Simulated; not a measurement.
# Sr_i (8-fold void) (+1) in a 54-atom cell of SrO (Fm-3m)

One charge state (+1) of a self-interstitial in SrO (Fm-3m), run in a cell of 54 host atoms with 1 Sr put in.

Method: plane-wave PAW DFT, r2SCAN; relaxation and single points of a defect supercell at fixed charge in a uniform background.

### Step 1. Starting point

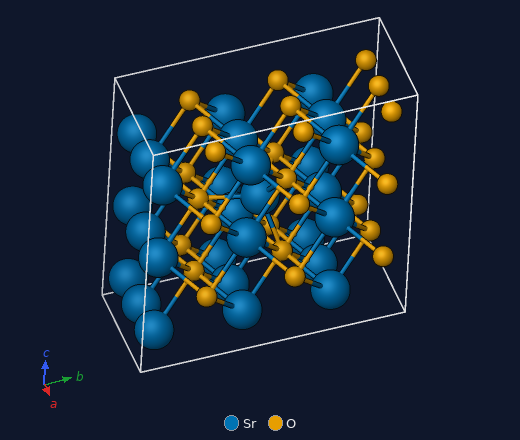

Start, viewed slightly off an axis; strontium blue, oxygen orange. Bonds to atoms that aren't drawn are left out.

The cell holds 55 atoms: 28 Sr and 27 O. Its edges and angles: a = 10.947 Å, b = 10.947 Å, c = 10.947 Å, α = 60.0°, β = 60.0°, γ = 60.0°. It derives from SrO (space group Fm-3m). Nearest the centre at fractional (0.250, 0.250, 0.917): Sr55 at 0.00 Å, O26 at 2.23 Å, Sr1 at 2.23 Å, Sr11 at 2.23 Å, O20 at 2.23 Å, Sr23 at 2.23 Å, O8 at 2.23 Å, O30 at 2.23 Å. The cell carries charge +1.

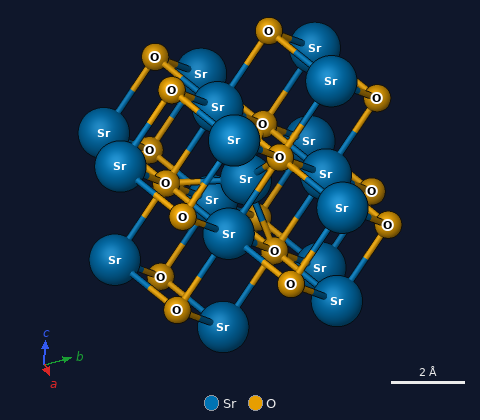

The atoms within 5 Å of the centre.

Structure file:

```xyz
55
Lattice="0.0000 7.7404 7.7404 7.7404 0.0000 7.7404 7.7404 7.7404 0.0000" Properties=species:S:1:pos:R:3 pbc="T T T"
Sr    2.5801    2.5801    2.5801
O     0.0000    0.0000    0.0000
Sr    5.1603    5.1603    2.5801
O     2.5801    2.5801    0.0000
Sr    7.7404    7.7404    2.5801
O     5.1603    5.1603    0.0000
Sr    5.1603    2.5801    5.1603
O     2.5801    0.0000    2.5801
Sr    7.7404    5.1603    5.1603
O     5.1603    2.5801    2.5801
Sr   10.3205    7.7404    5.1603
O     7.7404    5.1603    2.5801
Sr    7.7404    2.5801    7.7404
O     5.1603    0.0000    5.1603
Sr   10.3205    5.1603    7.7404
O     7.7404    2.5801    5.1603
Sr   12.9007    7.7404    7.7404
O    10.3205    5.1603    5.1603
Sr    2.5801    5.1603    5.1603
O     0.0000    2.5801    2.5801
Sr    5.1603    7.7404    5.1603
O     2.5801    5.1603    2.5801
Sr    7.7404   10.3205    5.1603
O     5.1603    7.7404    2.5801
Sr    5.1603    5.1603    7.7404
O     2.5801    2.5801    5.1603
Sr    7.7404    7.7404    7.7404
O     5.1603    5.1603    5.1603
Sr   10.3205   10.3205    7.7404
O     7.7404    7.7404    5.1603
Sr    7.7404    5.1603   10.3205
O     5.1603    2.5801    7.7404
Sr   10.3205    7.7404   10.3205
O     7.7404    5.1603    7.7404
Sr   12.9007   10.3205   10.3205
O    10.3205    7.7404    7.7404
Sr    2.5801    7.7404    7.7404
O     0.0000    5.1603    5.1603
Sr    5.1603   10.3205    7.7404
O     2.5801    7.7404    5.1603
Sr    7.7404   12.9007    7.7404
O     5.1603   10.3205    5.1603
Sr    5.1603    7.7404   10.3205
O     2.5801    5.1603    7.7404
Sr    7.7404   10.3205   10.3205
O     5.1603    7.7404    7.7404
Sr   10.3205   12.9007   10.3205
O     7.7404   10.3205    7.7404
Sr    7.7404    7.7404   12.9007
O     5.1603    5.1603   10.3205
Sr   10.3205   10.3205   12.9007
O     7.7404    7.7404   10.3205
Sr   12.9007   12.9007   12.9007
O    10.3205   10.3205   10.3205
Sr    9.0305    9.0305    3.8702
```

Screening for the image-charge correction: ε∞ = 3.86, ε0 = 21.43, computed on the host (DFPT, PBEsol, on the r2SCAN cell), and a cell off the functional's own equilibrium shifts the ionic part.

The cell's shortest repeat is 10.9 Å.

The run is spin-polarised, with the moment locked to 1 μB.

### Step 2. Geometry, r2SCAN

Random displacements of about 0.05 Å break the site symmetry at the start, so that the relaxation can reach a distorted minimum if there is one. Forces are taken at one point at (¼, ¼, ¼). The cell holds 1 electron fewer than the neutral one, with a uniform background that keeps it neutral on the whole. The electron count is odd, so at least one spin is unpaired; this run locks the moment at 1 μB.

Contents of qp1_M1.relax/input.yaml:

```yaml
crystal:
  lattice:
    - [0.0, 2.58013597, 2.58013597]
    - [2.58013597, 0.0, 2.58013597]
    - [2.58013597, 2.58013597, 0.0]
  atoms:
    - { symbol: Sr, position: [0.5, 0.5, 0.5] }
    - { symbol: O, position: [0.0, 0.0, 0.0] }
  supercell: [3, 3, 3]
  defects: [{ interstitial: { symbol: Sr, position: [0.25, 0.25, 0.916667] } }]
total_charge: 1
basis:
  ecutwfc: 500
  xc_grid: 2
hamiltonian:
  xc: r2scan
  pseudopotentials: { kind: paw, paw: { folder: soft_1 } }
kpoints:
  mp_grid: { grid: [1, 1, 1], shift: [0.25, 0.25, 0.25] }
magnetization:
  spin_polarized: true
  initial_magnetization: 1
  spin_locking: { lock_magnetization: hard }
scf:
  occupations: { method: fixed }
  max_iter: 80
output:
  forces: true
  charged_corrections: { epsilon: 3.86, static_epsilon: 21.43 }
relax:
  f_tol: 0.02
  max_steps: 80
  random_displacement: { amplitude: 0.05, seed: 9652 }
checkpoint:
  write: "../qp1_M1.relax.run"
  compress: false
  write_wavefunctions: true
  write_every: 100000
```

Command:

```sh
$ dft run input.yaml --threads 8 --pin off --max-ram 15073MiB --backend cpu --events-out ev --progress --plain --runs-dir out
```

Numbers of over 12 decimals in the logs are rounded to 6 here.

What it wrote:

```text
[... repeated set-up lines and file paths are left out, and long positions are rounded to six places ...]
Warning: This run holds its total moment fixed (magnetization.spin_locking.lock_magnetization: hard) and mixes its density by anderson or broyden (scf.mixing.algorithm, typed or taken by auto). [...]
Engine: dft, aarch64-unknown-linux-gnu
Pseudopotentials: kind: paw
Pseudopotential: Sr, paw, valence charge 10, recommended cutoff 500 eV (meta_gga), soft_1/Sr.paw
Pseudopotential: O, paw, valence charge 6, recommended cutoff 500 eV (meta_gga), soft_1/O.paw
Functional definition: r2SCAN
  parameter k0 = 0.174
  parameter k1 = 0.065
  parameter a1 = 4.9479
  exchange = r2scan_x(k0 = k0, k1 = k1, a1 = a1)
  correlation = r2scan_c
Crystal: 55 atoms, lattice volume = 927.516 Å³
Basis set: ecut = 500 eV, 23505 PW (Γ), exchange–correlation on 160×160×160 points (8 copies of the dense FFT grid, shifted against one another)
Bands: 276, of which v1, the nominal top of the filled ones, is band 221 counted from 1 (220 counted from 0)
Symmetry: 1 space group operations
k-points: 1
Non-local potential: Sr, projectors of the file, l = 0: 3, l = 1: 2, l = 2: 2
Non-local potential: O, projectors of the file, l = 0: 2, l = 1: 2, l = 2: 1
PAW form: soft (Blöchl's): semilocal exchange-correlation on the pseudo side does not see the compensation charge
PAW frozen core: Sr, regenerated for the run's functional (the file was generated under x = pbe(κ = 0.804, μ = 0.219515), c = pbe(β = 0.066725))
PAW frozen core: O, regenerated for the run's functional (the file was generated under x = pbe(κ = 0.804, μ = 0.219515), c = pbe(β = 0.066725))
PAW one-centre angular grid: Sr, 302 points (default); XC on 160 Gauss nodes
PAW one-centre angular grid: O, 302 points (default); XC on 160 Gauss nodes
Initial density: superposition of atomic densities (chi_scale 0.1, normalization cell, long waves kept (reshape's long-wave potential 0.25 eV rms))
Starting moments: Σ|m| = 1 μB on 55 of 55 sites
Initial wavefunctions: pseudopotential atomic-orbital guess
Functional: x = r2scan, c = r2scan; τ floored in thin density (d = 2e-4 eV/Å³)
SCF iter   1: F=—  HF=-114994.055069 eV  |F-HF|=—  |Δ(HF+E_count)|=         —  Δρ=4.83e-2 (↑4.64e-2 ↓4.83e-2)  dr2=1.58e2  dr2_τ=1.37e0  dr2_m=5.30e-2  M=1.000 μB ∫|m|=1.053 μB  β_m=1.20  ethr=3.10e-3  ⟨swp⟩=10.0  Hψ=3248  notcnv=0  defer=102
preconditioner: auto → Resta (q_TF=auto, 2.410 Å⁻¹)  ε∞=3.3  [insulator: Δε(μ)=0.066 eV  Ē_g=15.693 eV  n_scr=228 (ndim 8)  ℏωp=23.7 eV  f_vac=0.000  ε∞_Penn≈3.3]
spin=Collinear: Resta preconditioning applied to the charge; magnetization (m = ρ↑ − ρ↓) channel mixes plain (no charge-response kernel on spin).
SCF iter   2: F=—  HF=-114979.251056 eV  |F-HF|=—  |Δ(HF+E_count)|=    1.48e1  Δρ=1.77e-2 (↑1.68e-2 ↓1.77e-2)  dr2=1.35e1  dr2_τ=7.37e-1  dr2_m=1.18e-1  M=1.000 μB ∫|m|=1.186 μB  β_m=1.20  ethr=3.10e-3  ⟨swp⟩=7.0  Hψ=1244  notcnv=0  defer=108  κ⁻¹=1.0e0(r=1)
SCF iter   3: F=—  HF=-114980.132772 eV  |F-HF|=—  |Δ(HF+E_count)|=   8.82e-1  Δρ=1.16e-2 (↑1.16e-2 ↓1.16e-2)  dr2=6.48e0  dr2_τ=4.72e-2  dr2_m=2.65e-3  M=1.000 μB ∫|m|=1.158 μB  β_m=1.20  ethr=3.06e-3  ⟨swp⟩=4.0  Hψ=603  notcnv=0  defer=107  κ⁻¹=2.0e-2(r=2)
SCF iter   4: F=—  HF=-114981.236034 eV  |F-HF|=—  |Δ(HF+E_count)|=    1.10e0  Δρ=6.41e-3 (↑6.41e-3 ↓6.30e-3)  dr2=1.72e0  dr2_τ=1.44e-2  dr2_m=2.41e-3  M=1.000 μB ∫|m|=1.124 μB  β_m=1.20  ethr=1.47e-3  ⟨swp⟩=4.5  Hψ=850  notcnv=0  defer=107  κ⁻¹=4.1e-3(r=3)
SCF iter   5: F=—  HF=-114981.556306 eV  |F-HF|=—  |Δ(HF+E_count)|=   3.20e-1  Δρ=2.57e-3 (↑2.57e-3 ↓2.55e-3)  dr2=2.11e-1  dr2_τ=3.39e-3  dr2_m=1.36e-3  M=1.000 μB ∫|m|=1.098 μB  β_m=1.20  ethr=3.90e-4  ⟨swp⟩=4.5  Hψ=817  notcnv=0  defer=107  κ⁻¹=1.0e-3(r=4)
SCF iter   6: F=—  HF=-114981.591110 eV  |F-HF|=—  |Δ(HF+E_count)|=   3.48e-2  Δρ=1.51e-3 (↑1.44e-3 ↓1.51e-3)  dr2=6.18e-2  dr2_τ=1.03e-3  dr2_m=3.99e-4  M=1.000 μB ∫|m|=1.097 μB  β_m=1.20  ethr=4.79e-5  ⟨swp⟩=3.5  Hψ=530  notcnv=0  defer=107  κ⁻¹=1.5e-4(r=5)
SCF iter   7: F=—  HF=-114981.605976 eV  |F-HF|=—  |Δ(HF+E_count)|=   1.49e-2  Δρ=5.77e-4 (↑5.77e-4 ↓5.68e-4)  dr2=7.71e-3  dr2_τ=1.60e-4  dr2_m=1.50e-4  M=1.000 μB ∫|m|=1.098 μB  β_m=1.20  ethr=1.40e-5  ⟨swp⟩=5.0  Hψ=821  notcnv=0  defer=107  κ⁻¹=4.8e-5(r=6)
SCF iter   8: F=—  HF=-114981.611453 eV  |F-HF|=—  |Δ(HF+E_count)|=   5.48e-3  Δρ=2.57e-4 (↑2.57e-4 ↓2.56e-4)  dr2=1.99e-3  dr2_τ=3.43e-5  dr2_m=4.49e-6  M=1.000 μB ∫|m|=1.099 μB  β_m=1.20  ethr=1.75e-6  ⟨swp⟩=3.5  Hψ=969  notcnv=0  defer=107  κ⁻¹=5.2e-6(r=7)
SCF iter   9: F=—  HF=-114981.612077 eV  |F-HF|=—  |Δ(HF+E_count)|=   6.24e-4  Δρ=8.42e-5 (↑8.42e-5 ↓8.31e-5)  dr2=1.30e-4  dr2_τ=5.08e-6  dr2_m=2.07e-6  M=1.000 μB ∫|m|=1.098 μB  β_m=1.20  ethr=4.52e-7  ⟨swp⟩=3.5  Hψ=872  notcnv=0  defer=107  κ⁻¹=7.1e-7(r=8)
SCF iter  10: F=—  HF=-114981.612164 eV  |F-HF|=—  |Δ(HF+E_count)|=   8.73e-5  Δρ=4.74e-5 (↑4.62e-5 ↓4.74e-5)  dr2=3.35e-5  dr2_τ=1.25e-6  dr2_m=1.03e-7  M=1.000 μB ∫|m|=1.098 μB  β_m=1.20  ethr=2.95e-8  ⟨swp⟩=3.0  Hψ=803  notcnv=0  defer=107  κ⁻¹=3.0e-6(r=8)
SCF iter  11: F=—  HF=-114981.612191 eV  |F-HF|=—  |Δ(HF+E_count)|=   2.67e-5  Δρ=2.33e-5 (↑2.33e-5 ↓2.23e-5)  dr2=7.52e-6  dr2_τ=3.31e-7  dr2_m=6.27e-8  M=1.000 μB ∫|m|=1.098 μB  β_m=1.20  ethr=2.27e-9  ⟨swp⟩=5.5  Hψ=1613  notcnv=0  κ⁻¹=1.7e-6(r=8)
SCF iter  12: F=-114981.612199 eV  HF=-114981.612199 eV  |F-HF|=1.31e-7  |Δ(HF+E_count)|=   8.34e-6  Δρ=4.34e-6 (↑4.34e-6 ↓3.95e-6)  dr2=3.35e-7  dr2_τ=1.58e-8  dr2_m=1.30e-8  M=1.000 μB ∫|m|=1.098 μB  ethr=1.71e-9  ⟨swp⟩=4.5  Hψ=1445  notcnv=0
SCF 1 converged in 12 iterations: F = -114981.612199 eV  dr2 = 3.35e-7
  greatest PAW one-centre occupation: 0.990 electrons in one spin orbital (limit 2), on the Sr atom at site 54 (counted from 0), in its partial waves of l = 0
relax step   1: F+E_penalty+E_count = -114981.61219935 eV  Δ(F+E_penalty+E_count) = +0.000e0 eV  max|allowed force component| = 7.427e0 eV/Å  Δτ_max = 0.0000 Å  (12 SCF iters, dr2 threshold 1.00e-5 eV, accepted)
[... the SCF cycles and remarks between the steps are left out from here to the last step ...]
relax step   2: F+E_penalty+E_count = -114987.35670612 eV  Δ(F+E_penalty+E_count) = -5.745e0 eV  max|allowed force component| = 3.111e0 eV/Å  Δτ_max = 0.1950 Å  (8 SCF iters, dr2 threshold 1.00e-4 eV, accepted)
relax step   3: F+E_penalty+E_count = -114989.91682203 eV  Δ(F+E_penalty+E_count) = -2.560e0 eV  max|allowed force component| = 1.031e0 eV/Å  Δτ_max = 0.1995 Å  (8 SCF iters, dr2 threshold 1.00e-4 eV, accepted)
relax step   4: F+E_penalty+E_count = -114990.18673990 eV  Δ(F+E_penalty+E_count) = -2.699e-1 eV  max|allowed force component| = 2.900e-1 eV/Å  Δτ_max = 0.2000 Å  (9 SCF iters, dr2 threshold 1.00e-4 eV, accepted)
relax step   5: F+E_penalty+E_count = -114990.22127791 eV  Δ(F+E_penalty+E_count) = -3.454e-2 eV  max|allowed force component| = 3.187e-1 eV/Å  Δτ_max = 0.2000 Å  (9 SCF iters, dr2 threshold 6.66e-6 eV, accepted)
relax step   6: F+E_penalty+E_count = -114990.18163739 eV  Δ(F+E_penalty+E_count) = +3.964e-2 eV  max|allowed force component| = 2.948e-1 eV/Å  Δτ_max = 0.1752 Å  (10 SCF iters, dr2 threshold 8.04e-6 eV, rejected (line search))
relax step   7: F+E_penalty+E_count = -114990.26167416 eV  Δ(F+E_penalty+E_count) = -4.040e-2 eV  max|allowed force component| = 1.212e-1 eV/Å  Δτ_max = 0.0805 Å  (12 SCF iters, accepted)
relax step   8: F+E_penalty+E_count = -114990.26593268 eV  Δ(F+E_penalty+E_count) = -4.259e-3 eV  max|allowed force component| = 8.097e-2 eV/Å  Δτ_max = 0.0560 Å  (8 SCF iters, dr2 threshold 2.12e-6 eV, accepted)
relax step   9: F+E_penalty+E_count = -114990.26941955 eV  Δ(F+E_penalty+E_count) = -3.487e-3 eV  max|allowed force component| = 1.438e-2 eV/Å  Δτ_max = 0.0268 Å  (8 SCF iters, dr2 threshold 9.48e-7 eV, accepted)
iter 1 solved again at ethr=3.13e-11 eV; its pass at ethr=3.10e-3 eV (dr2=1.38e-7 eV) is discarded
SCF iter   1: F=—  HF=-114990.269420 eV  |F-HF|=—  |Δ(HF+E_count)|=         —  Δρ=2.81e-6 (↑2.71e-6 ↓2.81e-6)  dr2=1.38e-7  dr2_τ=4.09e-9  dr2_m=3.96e-9  M=1.000 μB ∫|m|=1.111 μB  β_m=1.20  ethr=3.13e-11  ⟨swp⟩=1.0  Hψ=1347  notcnv=0  defer=103
SCF iter   2: F=-114990.269420 eV  HF=-114990.269420 eV  |F-HF|=2.73e-8  |Δ(HF+E_count)|=   3.01e-8  Δρ=1.99e-6 (↑1.99e-6 ↓1.97e-6)  dr2=7.68e-8  dr2_τ=1.91e-9  dr2_m=3.27e-10  M=1.000 μB ∫|m|=1.111 μB  ethr=2.27e-11  ⟨swp⟩=2.5  Hψ=1512  notcnv=0
SCF 10 converged in 2 iterations: F = -114990.269420 eV  dr2 = 7.68e-8
relax step  10: F+E_penalty+E_count = -114990.26941957 eV  Δ(F+E_penalty+E_count) = -2.127e-8 eV  max|allowed force component| = 1.431e-2 eV/Å  Δτ_max = 0.0000 Å  (2 SCF iters, accepted)
NSCF: frozen V_eff on 1 k-points
the band table was solved once a step of the walk had ended and its energy, with any forces and stress, was formed, with the checks that follow a solve (2939 applications of the Hamiltonian). They found nothing against the state; [...]
iter 1 solved again at ethr=1.74e-11 eV; its pass at ethr=3.10e-3 eV (dr2=7.67e-8 eV) is discarded
SCF iter   1: F=—  HF=-114990.269420 eV  |F-HF|=—  |Δ(HF+E_count)|=         —  Δρ=1.99e-6 (↑1.99e-6 ↓1.97e-6)  dr2=7.66e-8  dr2_τ=1.91e-9  dr2_m=3.27e-10  M=1.000 μB ∫|m|=1.111 μB  β_m=1.20  ethr=1.74e-11  ⟨swp⟩=1.0  Hψ=1536  notcnv=0
SCF iter   2: F=-114990.269420 eV  HF=-114990.269420 eV  |F-HF|=2.03e-8  |Δ(HF+E_count)|=   1.40e-8  Δρ=1.46e-6 (↑1.46e-6 ↓1.46e-6)  dr2=4.49e-8  dr2_τ=1.04e-9  dr2_m=3.32e-11  M=1.000 μB ∫|m|=1.111 μB  ethr=1.74e-11  ⟨swp⟩=2.5  Hψ=1002  notcnv=0
SCF 11 converged in 2 iterations: F = -114990.269420 eV  dr2 = 4.49e-8
NSCF: frozen V_eff on 1 k-points
the band table was solved once a step of the walk had ended and its energy, with any forces and stress, was formed, with the checks that follow a solve (1956 applications of the Hamiltonian). They found nothing against the state; [...]
SCF converged after 2 iterations
Stability not checked: this state was not tested for a lower state beside it, because the mixer in use, unlike msr1, does not test its closes by its own steps (another_mixer; see scf.mixing.algorithm and scf.lower_state_search)
Magnetization: 1.0000 μB (221.0000 up, 220.0000 down)
Absolute magnetization: 1.1059 μB (∫|ρ↑−ρ↓|, with the PAW one-centre terms)
Spin contamination: 0.0007 ħ² per cell (⟨S²⟩ above its minimum at these occupations)
Per-site moments (μB) at R_I (Å): [(0.014937, 0.975621), (-0.000619842, 0.983022), (0.00997752, 1.050589), [... 52 left out ...]
Free energy (F): -114990.269420 eV
Harris-Foulkes:  -114990.269420 eV  (|F-HF|=2.03e-8)
Internal energy: -114990.269420 eV  (E = F + TS)
E sigma→0 (E₀):  -114990.269420 eV
Fermi energy:    11.860511 (↑ 11.860511, ↓ 7.809446) eV
--- Per-component energies (eV) ---
  E_band       = -1855.236250
  E_kinetic    = 11209.045456
  E_local      = -24377.539081  (includes V_loc(G=0)·N_el)
  E_nonlocal   = 7902.327475
  E_hartree    = 6508.476944
  E_xc         = -6595.436467
  E_vxc        = -7619.772998  (∫ρ·V_xc dr)
  E_paw        = -80372.476764  (= ΣΔE_a)
  E_vpaw       = -2421.141097  (= ΣTr[D̂ρ^β])
  E_aug_tail   = 0.007422  (compensation charges beyond the density's cutoff)
  E_vtau       = 434.882238  (kinetic-family band-sum trace: ∫τ·v_τ [+ j·A + Jᵃ·Aᵃ] dr)
  E_ewald      = -29259.722980
  E_core_change = -4.951424  (= ΣΔE_core)
  E_smearing   = -0.000000  (= −TS)
  E_closure    = -0.000000  (closes the sum)
  E_deformation_potential = 19.163364  (in the stress; not in F)
  Σ components = -114990.269420   (vs F -114990.269420, Δ=0.00e0)
--- Forces (eV/Å), atoms counted from 1 ---
  atom   1  Sr    -0.01028474    -0.00132483     0.00791388
  atom   2  O     -0.00224031     0.00247180    -0.00370087
  [... 2 atoms left out ...]
  atom   5  Sr     0.00204112     0.00497839     0.00845608
  [... 2 atoms left out ...]
  atom   8  O      0.00885049    -0.00468318    -0.00625767
  [... 1 atom left out ...]
  atom  10  O     -0.00362876    -0.00041321    -0.00068902
  atom  11  Sr     0.00009713     0.00501761    -0.00209703
  [... 8 atoms left out ...]
  atom  20  O     -0.00843736     0.00470028    -0.00402624
  [... 2 atoms left out ...]
  atom  23  Sr    -0.00214361    -0.00661093    -0.00772057
  [... 2 atoms left out ...]
  atom  26  O     -0.00156761     0.00481093     0.00663821
  [... 3 atoms left out ...]
  atom  30  O     -0.00052381    -0.00754671     0.00625457
  [... 24 atoms left out ...]
  atom  55  Sr     0.01413260     0.00108988    -0.01446419
  max |Σ_I F_I| component: 9.85e-3 eV/Å
--- Charged-cell corrections in eV (Makov–Payne, q = +1.000 e, ε = 21.430) ---
  F (periodic)     = -114990.269420  (uncorrected; the corrections below are reported, never added to it)
  E_corr1          = +0.099502  (monopole, q²α_M/2εL)
  F Makov-Payne    = -114990.169918  (F + E_corr1; no measured alignment; for a localised charge, not one spread in a band: unchecked)
  no potential alignment in this run, which stands beside a crystal: run the host's input off dft write-host-input, and read the two finished runs by dft place-levels (neither reads a slab, a wire or a sheet, whose cell leaves a vacuum)
--- Band table (eV) ---
  k-point 0 ↑: bands = ["-26.3728", "-25.9346", "-25.9254", "-25.9178", [... 268 left out ...] "15.9672", "16.0000", "16.0275", "16.0303"]
  k-point 0 ↓: bands = ["-26.3387", "-25.9138", "-25.9037", "-25.8953", [... 268 left out ...] "15.9998", "16.0285", "16.0727", "16.0896"]
--- Relaxed structure (10 steps of the walk, 9 accepted, 0 SCFs on fresh bases) ---
  F+E_penalty+E_count = -114990.26941957 eV   max|allowed force component| = 1.431e-2 eV/Å
  atoms:
    - { symbol: Sr, position: [0.151203, 0.151814, 0.219324] }
    - { symbol: O, position: [-0.000917, -0.000460, -0.002052] }
    [... 2 atoms left out ...]
    - { symbol: Sr, position: [0.151098, 0.151592, 0.811775] }
    [... 2 atoms left out ...]
    - { symbol: O, position: [-0.006425, 0.343645, -0.001683] }
    [... 1 atom left out ...]
    - { symbol: O, position: [-0.003441, 0.334176, 0.339276] }
    - { symbol: Sr, position: [0.146557, 0.551976, 0.817503] }
    [... 8 atoms left out ...]
    - { symbol: O, position: [0.343432, -0.006631, -0.001305] }
    [... 2 atoms left out ...]
    - { symbol: Sr, position: [0.552173, 0.146861, 0.817371] }
    [... 2 atoms left out ...]
    - { symbol: O, position: [0.330673, 0.331137, 0.011363] }
    [... 3 atoms left out ...]
    - { symbol: O, position: [0.331173, 0.331284, 0.660608] }
    [... 24 atoms left out ...]
    - { symbol: Sr, position: [0.249720, 0.249351, 0.917026] }
```

The job ended after 9.1 min (8 threads of Arm Neoverse N1, shared host; peak memory 3.9 GiB; 59 min of CPU time).

(Continued in part 2 of 2.)

[Logs are printed without paths, hosts, clocks, repeated set-up lines and the standing remarks that a program may print on its own settings, such as how far it seeks lower states.]

[Hosts, paths, dates, database ids (printed as entryN), source tags and the programs' standing remarks are cut or masked in the printed files.]

[A defect's name tells the site on which it was built; relaxed atoms can leave that site.]

[For some hosts the program warned that the k-mesh of the response run may be too coarse for force constants and the static dielectric constant; such warnings are not shown here.]
